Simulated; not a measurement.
# Run report: CO, geometry relaxation

The run: geometry relaxation of CO. Method and program: RKS PBE0-D4/def2-TZVP.

Figures and captions count atoms from 1; the log counts them from 0 in places.

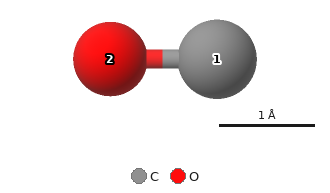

The input geometry (ball-and-stick view, seen on its broad side; atoms are numbered from 1 in the order of the input).

**Input**
```yaml
crystal:
  periodic: [false, false, false]
  atoms:
    - {symbol: C, position_ang: [-0.325714, 0.479736, -2.222509]}
    - {symbol: O, position_ang: [0.239943, -0.480945, -2.081490]}
basis:
  gaussian: {orbitals: def2-TZVP}
hamiltonian: {xc: pbe0, dispersion: d4}
relax: {f_tol: 0.005, max_steps: 200}
```

Hardware: 4 threads of Intel Xeon, 15 GiB of memory available, shared host.

Command:
```bash
dft run in.yaml --threads 4 --pin off --events-out ev --progress --plain --max-ram 9574MiB
```

**The program's output**
```
Functional definition: PBE0
  name "PBE0"
  cite "Adamo & Barone, J. Chem. Phys. 110, 6158 (1999) doi:10.1063/1.478522"
  cite "Perdew, Burke & Ernzerhof, Phys. Rev. Lett. 77, 3865 (1996) doi:10.1103/PhysRevLett.77.3865"
  parent pbe
  parameter a = 0.25
  parameter kappa = 0.804
  parameter beta = 0.06672455060314922
  exchange = (1 - a)*pbe_x(kappa = kappa, mu = beta*pi^2/3) + a*exact_x
  correlation = pbe_c(beta = beta)
331 factors; their error is unknown
mean field evaluation 1: about -3079.5649 eV, gradient 3.2e1 eV
mean field evaluation 2: about -3075.8040 eV, gradient 5.7e1 eV
mean field evaluation 4: about -3081.1593 eV, gradient 6.3e-1 eV
mean field evaluation 8: about -3081.1718 eV, gradient 1.5e-1 eV
mean field -3081.17183736 eV, -113.2309765295 hartree, gradient 2.3e-5 eV, S^2 0.000000; 0 other end points of the search recorded, 0 dependent functions left out
the calculation of the forces begins
reference -3081.17185330 eV, -113.2309771156 hartree; 7, 7 occupied and 55, 55 virtual orbitals, 331 factors
relax step   1: F+E_penalty+E_count = -3081.18043694 eV  Δ(F+E_penalty+E_count) = +0.000e0 eV  max|allowed force component| = 3.680e-2 eV/Å  Δτ_max = 0.0000 Å  (23 SCF iters, accepted)
these checks for a lower state are left out or cut short: starts, cluster_reference, orbital_swaps, neighbouring_geometries, increment
331 factors; their error is unknown
mean field evaluation 16: about -3081.1600 eV, gradient 1.5e-1 eV
mean field -3081.17184466 eV, -113.2309767980 hartree, gradient 1.9e-5 eV, S^2 0.000000; 0 other end points of the search recorded, 0 dependent functions left out
the calculation of the forces begins
reference -3081.17186061 eV, -113.2309773841 hartree; 7, 7 occupied and 55, 55 virtual orbitals, 331 factors
relax step   2: F+E_penalty+E_count = -3081.18044427 eV  Δ(F+E_penalty+E_count) = -7.332e-6 eV  max|allowed force component| = 6.391e-4 eV/Å  Δτ_max = 0.0002 Å  (28 SCF iters, accepted)
331 factors; their error is unknown
mean field evaluation 32: about -3075.8174 eV, gradient 5.7e1 eV
mean field -3081.17184466 eV, -113.2309767980 hartree, gradient 1.9e-5 eV, S^2 0.000000; 1 other end points of the search recorded, 0 dependent functions left out
the calculation of the forces begins
reference -3081.17186061 eV, -113.2309773841 hartree; 7, 7 occupied and 55, 55 virtual orbitals, 331 factors
Total energy: -3081.18046021 eV, -113.2312934138 hartree
Atom 0 at    -0.325627     0.479588    -2.222487 Å, force    -0.000376     0.000639    -0.000094 eV/Å
Atom 1 at     0.239856    -0.480797    -2.081512 Å, force     0.000376    -0.000639     0.000094 eV/Å
Dipole moment:     0.013390    -0.022741     0.003338 e Å
```

**Trajectory as extended XYZ (Å, eV, eV/Å), 2 frames, from step=1 to step=2**
```
2
Properties=species:S:1:pos:R:3:forces:R:3 step=1 energy=-3081.18044
C    -0.3257    0.4797   -2.2225    0.0217  -0.0368   0.0054
O     0.2399   -0.4809   -2.0815   -0.0217   0.0368  -0.0054
2
Properties=species:S:1:pos:R:3:forces:R:3 step=2 energy=-3081.18044
C    -0.3256    0.4796   -2.2225   -0.0004   0.0006  -0.0001
O     0.2399   -0.4808   -2.0815    0.0004  -0.0006   0.0001
```

**Summary**

| quantity | value |
| --- | --- |
| outcome | converged |
| total energy | −3081.1805 eV |
| mean-field energy | −3081.1719 eV |
| dispersion energy | −0.0086 eV |
| SCF solution under orbital rotations | stable |
| largest force (length of the vector) at the end | 0.001 eV/Å |
| dipole moment | 0.13 D |
| peak memory | 0.44 GiB |

The PBE0-D4/def2-TZVP relaxation behind this (2 atoms in its input) needed 0.45 s of wall time on 4 threads of Intel Xeon Platinum 8488C. The machine was shared, so the time is rough. The program was a development build.
